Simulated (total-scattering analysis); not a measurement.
# Liquid Co₄₁Ni₃₄Cr₂₅: structure factor

The sample is liquid Co₄₁Ni₃₄Cr₂₅ at 2080 K, 400 atoms in a periodic box. The method: classical molecular dynamics, 2NN MEAM potential (Wang, Kwon, Kim and Lee, npj Comput. Mater. 9, 60 (2023)). The density is 7.33 g/cm³. All curves are averages over 8.0 ps. How it was made: 400 atoms placed at random at 7.4 g/cm³, melted at 2940 K for 8 ps, cooled at 200 K/ps. Whether it lies above its melting point isn't tested.

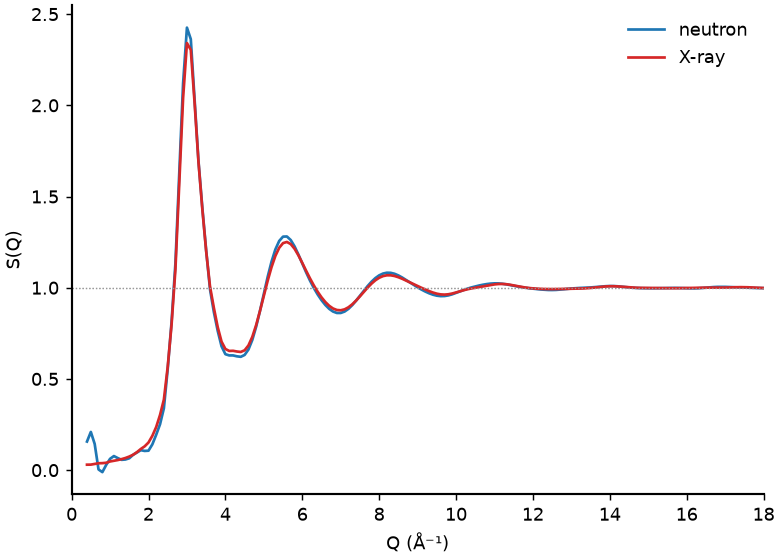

The X-ray curve is highest at Q = 3.04 Å⁻¹ (S ≈ 2.4), the neutron curve at 3.03 Å⁻¹ (S ≈ 2.4). The two differ because they weigh the pairs of atoms differently: Co–Co counts for 17 % with X-rays (at Q = 0, by the numbers of electrons) and 4 % with neutrons, Ni–Ni for 13 % and 41 %.

The run (LAMMPS, dynamics of 31180 steps in all, Cr101Co164Ni135, 400 atoms) took 2.3 min on 1 thread of Intel Xeon 6975P-C (Granite Rapids), shared host.
